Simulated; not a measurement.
# Pt3Br: one candidate of a structure search, part 3 of 3

Where does this trial cell of Pt3Br go when cell and atoms are let free?

DFT PBE, scalar-relativistic, plane waves, PAW. Earlier steps stand in the parts before.

### 5 Spin check on a coarse mesh

File input.yaml:

```yaml
crystal:
  lattice:
    - [4.0861936717, 0.0, 0.0]
    - [0.0, 4.0861936717, 0.0]
    - [0.0, 0.0, 4.0861936717]
  atoms:
    - { symbol: Pt, position: [0.5, 0.5, 0.0], spin: 1.0 }
    - { symbol: Pt, position: [0.5, 0.0, 0.5], spin: 1.0 }
    - { symbol: Pt, position: [0.0, 0.5, 0.5], spin: 1.0 }
    - { symbol: Br, position: [0.0, 0.0, 0.0] }
basis:
  ecutwfc: 420
kpoints:
  mp_grid: { grid: [4, 4, 4] }
hamiltonian:
  xc: pbe
scf:
  occupations: { method: gaussian, width: 0.1 }
  lower_state_search: "off"
output:
  forces: true
  stress: true
  eigenvalues: true
  populations: true
magnetization:
  spin_polarized: true
```

On the command line:

```sh
$ dft run input.yaml --threads 1 --pin off --max-ram 2048MiB --backend cpu --events-out ev --progress --plain --runs-dir out
```

Standard output, shortened:

```text
[...]
SCF converged after 17 iterations
Magnetization: 0.0001 μB (30.5001 up, 30.4999 down)
Absolute magnetization: 0.0001 μB (∫|ρ↑−ρ↓|, with the PAW one-centre terms)
Spin contamination: 0.0000 ħ² per cell (⟨S²⟩ above its minimum at these occupations)
[...]
       -0.080513       0.000000       0.000000
        0.000000      -0.080513       0.000000
        0.000000       0.000000      -0.080513
  P = ⅓ Tr σ = -0.0805 GPa (-0.805 kbar)
--- Band table (eV; the first three rows and the last of 20) ---
[...]
--- Löwdin populations: 4 sites ---
  site symbol       q [e]    m [muB]
     0     Pt     17.9108     0.0000
     1     Pt     17.9108     0.0000
     2     Pt     17.9108     0.0000
     3     Br      6.8017     0.0000
  spilling = 0.007641 (of n_electrons = 61.000000)
```

Wall time 5.6 s (1 thread of Arm Neoverse V2, shared host); peak memory 0.32 GiB.

Site by site:

```tsv
atom	Löwdin electrons
Pt1	17.91
Pt2	17.91
Pt3	17.91
Br4	6.80
```

The Löwdin counts miss 0.47 of the 61 electrons, which the atomic orbitals do not span, so they are no charges.

The same cell is solved with trial moments on Pt. The largest site moment that stays is 0.00 μB and the cell's total 0.00 μB. The workflow keeps spin only above 0.25 μB on a site, so the next run goes without spin.

### 6 Relaxation on the finer mesh

The end of the coarse run is made exact in the group found at a tolerance of 0.06 Å and reduced to its primitive cell.

File input.yaml:

```yaml
crystal:
  lattice:
    - [4.0861936717, 0.0, 0.0]
    - [0.0, 4.0861936717, 0.0]
    - [0.0, 0.0, 4.0861936717]
  atoms:
    - { symbol: Pt, position: [0.5, 0.5, 0.0] }
    - { symbol: Pt, position: [0.5, 0.0, 0.5] }
    - { symbol: Pt, position: [0.0, 0.5, 0.5] }
    - { symbol: Br, position: [0.0, 0.0, 0.0] }
basis:
  ecutwfc: 420
kpoints:
  mp_grid: { grid: [12, 12, 12] }
hamiltonian:
  xc: pbe
scf:
  occupations: { method: gaussian, width: 0.1 }
output:
  forces: true
  stress: true
  eigenvalues: true
  write_density: true
  write_potential: true
  elf: true
  volumetric_format: npy
relax:
  adjacent_minimum: "off"
  f_tol: 0.01
  max_steps: 80
  cell: { stress_tol: 0.05 }
```

On the command line:

```sh
$ dft run input.yaml --threads 1 --pin off --max-ram 2048MiB --backend cpu --events-out ev --progress --plain --runs-dir out
```

Standard output, shortened:

```text
Warning: RAYON_NUM_THREADS=1 ignored (pool sized by the plan → 1); use --threads N
[...]
Pseudopotentials: kind: paw
Pseudopotential: Pt, paw, valence charge 18, recommended cutoff 420 eV (normal), Pt.paw
Pseudopotential: Br, paw, valence charge 7, recommended cutoff 420 eV (normal), Br.paw
Functional definition: PBE
[...]
Crystal: 4 atoms, lattice volume = 68.227 Å³
[...]
  cell:  # Å, volume = 68.4386 Å³
    - [4.0904124949981, 1.925929944387236e-34, -3.209883240645393e-35]
    - [1.2839532962581572e-34, 4.0904124949981, -8.024708101613482e-36]
    - [-6.419766481290786e-35, -8.024708101613482e-36, 4.0904124949981]
  atoms:
    - { symbol: Pt, position: [0.5, 0.5, -8.037003483247232e-48] }
    - { symbol: Pt, position: [0.5, 2.6788786593665315e-47, 0.5] }
    - { symbol: Pt, position: [-2.2576843506148777e-47, 0.5, 0.5] }
    - { symbol: Br, position: [-1.0473915381489652e-46, -1.7861193296438517e-48, 9.823656313041186e-48] }
```

Run time: 44 s. Hardware: 1 thread of Arm Neoverse V2, shared host; peak memory 0.43 GiB.

The steps of the relaxation:

```csv
step,energy from step 1 (eV/cell),largest force component (eV/Å),pressure (GPa),volume (Å³)
1,0.0000,0.0000,0.47,68.23
2,0.0010,0.0000,-0.88,68.84
3,-0.0002,0.0000,-0.01,68.44
4,-0.0003,0.0000,-0.01,68.44
```

Step 1 is the start. Step 4 repeats the geometry before it on a plane-wave basis chosen anew for that cell, so its energy need not be comparable with the rows above. Step 2 was tried and not accepted.

|  | before | after | change |
| --- | --- | --- | --- |
| a (Å) | 4.086 | 4.090 | +0.1 % |
| b (Å) | 4.086 | 4.090 | +0.1 % |
| c (Å) | 4.086 | 4.090 | +0.1 % |
| volume (Å³/atom) | 17.06 | 17.11 | +0.3 % |
| shortest distance (Å) | 2.889 | 2.892 | +0.1 % |
| space group (0.01 Å) | Pm-3m | Pm-3m | same |

Forces and stress were held to the start's 48 operations: a distortion of lower symmetry was not tested.

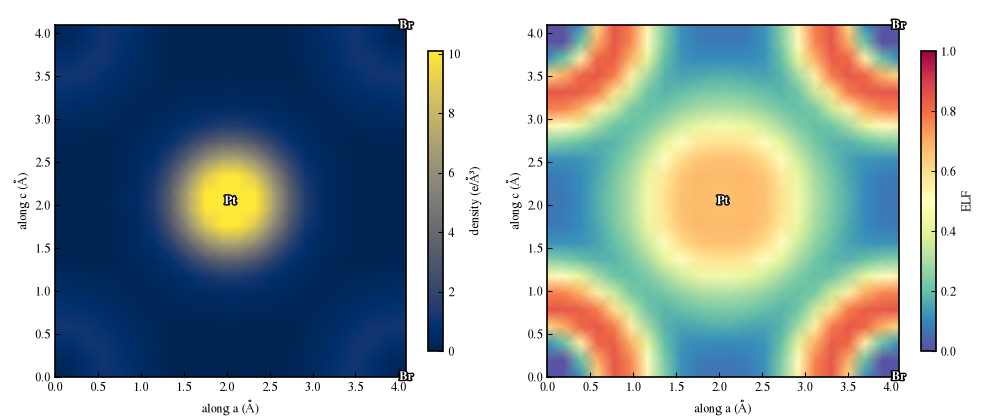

Density (left) and ELF (right) in a lattice plane of the grid's cell (edges 4.09 and 4.09 Å, at 0.000 of the third edge), which holds Pt and Br. Only atoms in the plane are labelled; the density scale stops at 10.09 e/Å³. Both are smooth fields of the valence electrons: close to the nuclei they are not physical.

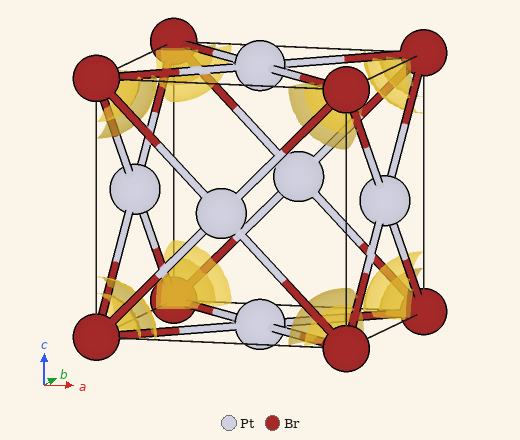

Surface of ELF = 0.79, drawn in one cell.

Outside the cores ELF peaks at 0.85 in the shell around Br, 0.8 Å from Br.

### 7 Changing settings: ecutwfc 51.4 Ry, mp_grid.grid [6, 6, 6], mp_grid.shift [0.5, 0.5, 0.5]

input.yaml: that of step 6 with these lines changed.

```diff
@@ -11,5 +11,5 @@
 basis:
-  ecutwfc: 420
+  ecutwfc: "51.4 Ry"
 kpoints:
-  mp_grid: { grid: [12, 12, 12] }
+  mp_grid: { grid: [6, 6, 6], shift: [0.5, 0.5, 0.5] }
 hamiltonian:
@@ -20,8 +20,4 @@
   forces: true
+  eigenvalues: true
   stress: true
-  eigenvalues: true
-  write_density: true
-  write_potential: true
-  elf: true
-  volumetric_format: npy
 relax:
```

On the command line:

```sh
$ dft run input.yaml --threads 1 --pin off --max-ram 2048MiB --backend cpu --events-out ev --progress --plain --runs-dir out
```

Standard output, shortened:

```text
Warning: RAYON_NUM_THREADS=1 ignored (pool sized by the plan → 1); use --threads N
[...]
Pseudopotentials: kind: paw
Pseudopotential: Pt, paw, valence charge 18, recommended cutoff 420 eV (normal), Pt.paw
Pseudopotential: Br, paw, valence charge 7, recommended cutoff 420 eV (normal), Br.paw
Functional definition: PBE
[...]
Crystal: 4 atoms, lattice volume = 68.227 Å³
[...]
    - [4.0912615150259475, -8.024708101613482e-36, -3.209883240645393e-35]
    - [-8.024708101613482e-36, 4.0912615150259475, 0.0]
    - [-3.209883240645393e-35, 0.0, 4.0912615150259475]
  atoms:
    - { symbol: Pt, position: [0.5000000000000001, 0.5000000000000001, 4.1300896682699653e-48] }
    - { symbol: Pt, position: [0.5000000000000001, 6.139006443493012e-49, 0.5000000000000001] }
    - { symbol: Pt, position: [1.339723310933713e-48, 0.5000000000000001, 0.5000000000000001] }
    - { symbol: Br, position: [1.9200782793671413e-47, -4.744379469366482e-48, -3.014076368774001e-48] }
```

It took 11 s on 1 thread of Arm Neoverse V2, shared host; peak memory 0.36 GiB.

```tsv
run	ending	energy change	pressure (GPa)	gap (eV)	force (eV/Å)	cycles	time
step 6	converged	0	0.0	0.00	0.00	-	44 s
variant	converged	-2.4 meV/atom	0.0	0.00	0.00	-	11 s
```

Changing the cutoff and k-point mesh moves the energy by -2.4 meV/atom. More than one kind of setting changed, and this run alone doesn't tell their shares apart.

### 8 Summary of results

What follows sums up all 3 parts. Changes of volume or cell count from the first structure of part 1.

| quantity | value |
| --- | --- |
| symmetry at the end (tolerance 0.05 Å) | space group Pm-3m (No. 221) |
| conventional cell | a = 4.090 Å, b = 4.090 Å, c = 4.090 Å, α = 90.00°, β = 90.00°, γ = 90.00° |
| volume | 17.11 Å³/atom |
| energy over the elements | +0.78 eV/atom |
| gap on the mesh | none (metal) |

What this shows: The space group Pm-3m (No. 221) is kept, and the volume per atom shrinks by 17.6 % from the first guess. The formation energy is positive, so the separate elements lie lower. No finished test with a distortion of lower symmetry is shown, so the end may be a saddle point. Spin-orbit coupling is left out for Pt. Some metallic runs here have no spin polarisation while others do, so their energies compare only roughly. Other magnetic orders were not searched.
